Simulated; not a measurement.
# In: what a guessed cell relaxes into, part 2 of 2

Aim: relax a trial structure of In and see where it ends.

DFT PBE, scalar-relativistic, plane waves, PAW. The steps go on from the part before.

### Step 4. Full relaxation

The end of the coarse run is the new start.

The input, input.yaml:

```yaml
crystal:
  lattice:
    - [4.2075216019, -0.2225738956, 0.0]
    - [-0.2436735779, 4.2063523814, 0.0]
    - [0.0, 0.0, 23.8342588]
  atoms:
    - { symbol: In, position: [0.25, 0.75, 0.3100308521] }
    - { symbol: In, position: [0.75, 0.25, 0.3193153393] }
  periodic: [true, true, false]
basis:
  ecutwfc: 420
kpoints:
  mp_grid: { grid: [14, 14, 1] }
hamiltonian:
  xc: pbe
scf:
  occupations: { method: gaussian, width: 0.1 }
output:
  forces: true
  stress: true
  eigenvalues: true
  write_density: true
  write_potential: true
  elf: true
  volumetric_format: npy
relax:
  adjacent_minimum: "off"
  f_tol: 0.01
  max_steps: 80
  cell: { stress_2d_tol: 0.02 }
```

Run with:

```console
$ dft run input.yaml --threads 1 --pin off --max-ram 2560MiB --backend cpu --events-out ev --progress --plain --runs-dir out
```

What it wrote, shortened:

```text
Warning: RAYON_NUM_THREADS=1 ignored (pool sized by the plan → 1); use --threads N
[...]
Pseudopotentials: kind: paw
Pseudopotential: In, paw, valence charge 13, recommended cutoff 420 eV (normal), In.paw
Functional definition: PBE
[...]
Crystal: 2 atoms, lattice volume = 420.534 Å³
Basis set: ecut = 420 eV, 8133 PW (Γ), exchange–correlation on 60×60×320 points (8 copies of the dense FFT grid, shifted against one another)
Bands: 17, of which v1, the nominal top of the filled ones, is band 13 counted from 1 (12 counted from 0)
Symmetry: 8 space group operations
Space group: Cmme (ITA 67), of the structure as read, at distance tolerance 7.5e-5 Å
k-points: 57 of 196
[...]
SCF iter   1: F=—  HF=-11194.630402 eV  |F-HF|=—  |Δ(HF+E_count)|=         —  Δρ=9.00e-4  dr2=1.27e-2  ethr=1.77e-3  ⟨swp⟩=10.4  Hψ=6948  notcnv=0
[...]
       -0.001606      -0.003252       0.000000
        0.000000       0.000000      -0.000000
  P = ½ c Tr σ = -0.0032 N/m
--- Band table (eV; the first three rows and the last of 57) ---
  k-point 0: bands = ["-19.0447", "-18.8216", "-18.7999", "-18.6587", "-18.6586", "-18.4511", "-18.4510", "-18.4314", "-18.2799", "-18.0608", "-11.6374", "-5.2564", "-3.2737", "-3.2727", "-3.2175", "-1.0414", "-0.1870"]
[...]
  ° read free of the cell's end (the report's vacuum.weakly_bound_levels)
--- Relaxed structure (5 steps of the walk, 5 accepted, 1 SCFs on fresh bases) ---
  F+E_penalty+E_count = -11194.71889435 eV   max|allowed force component| = 2.859e-4 eV/Å   (the final SCF, on the basis selected at the relaxed cell)
  cell:  # Å, volume = 427.2682 Å³
    - [4.233972355826571, 0.010834179247059511, 2.8099179450123443e-81]
    - [-0.010401100292221133, 4.2339734418695025, 5.43588394741753e-82]
    - [1.6129646020751845e-80, 4.0144984313838066e-81, 23.8342588]
  atoms:
    - { symbol: In, position: [0.25, 0.7500000000000002, 0.3086789799971092] }
    - { symbol: In, position: [0.75, 0.25000000000000006, 0.32066721140289073] }
```

It took 9.2 min on 1 thread of Intel Xeon at 2.50GHz (Skylake/Cascade Lake), shared host; peak memory 0.77 GiB.

Step by step:

```tsv
step	energy from step 1 (eV/cell)	largest force component (eV/Å)	area (Å²)
1	0.0000	0.0552	17.644
2	-0.0447	0.0217	17.830
3	-0.0902	0.0046	17.983
4	-0.0905	0.0025	17.947
5	-0.0906	0.0003	17.927
6	-0.0907	0.0003	17.927
```

Step 1 is the start. The plane-wave basis is chosen anew at step 6, where the geometry repeats and the energy can jump.

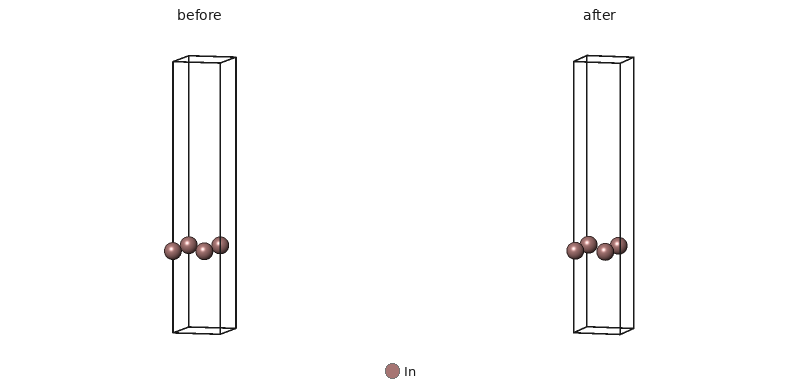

The sheet before (left) and after (right) the relaxation, at one scale.

```tsv
	before	after
a (Å)	4.213	4.234
b (Å)	4.213	4.234
γ (°)	96.3	90.0
area (Å²/atom)	8.82	8.96
thickness between outermost nuclei (Å)	0.22	0.29
shortest distance (Å)	2.819	3.007
layer group	cmme (No. 48)	p4/nmm (No. 64)
```

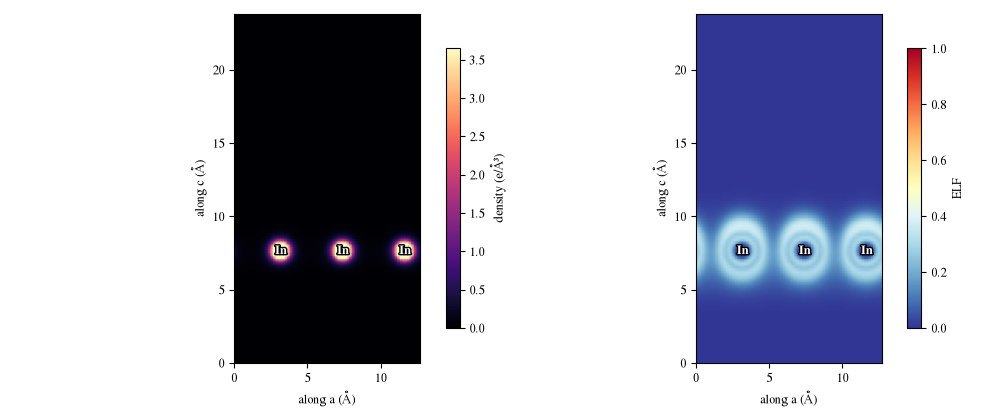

Density (left) and ELF (right) in a lattice plane of the grid's cell (edges 4.23 and 23.83 Å, at 0.250 of the third edge), which holds In. Only atoms in the plane are labelled; the density scale stops at 3.65 e/Å³. Both are smooth fields of the valence electrons: close to the nuclei they are not physical.

### Step 5. Results

This closing draws on all 2 parts. Changes of volume or cell count from the first structure of part 1.

| quantity | value |
| --- | --- |
| symmetry at the end (tolerance 0.05 Å) | layer group p4/nmm (No. 64) |
| relaxed cell | a = 4.234 Å, b = 4.234 Å, γ = 90.0° |
| area | 8.96 Å²/atom |
| thickness between outermost nuclei | 0.29 Å |
| energy over the standard state | +0.49 eV/atom |
| gap on the mesh | none (metal) |

**Reading.** The symmetry goes from layer group cmme (No. 48) to layer group p4/nmm (No. 64), and the area per atom shrinks by 5.7 % from the first guess. It lies above the element's standard state, so it is metastable at best. No finished test with a distortion of lower symmetry is shown, so the end may be a saddle point.
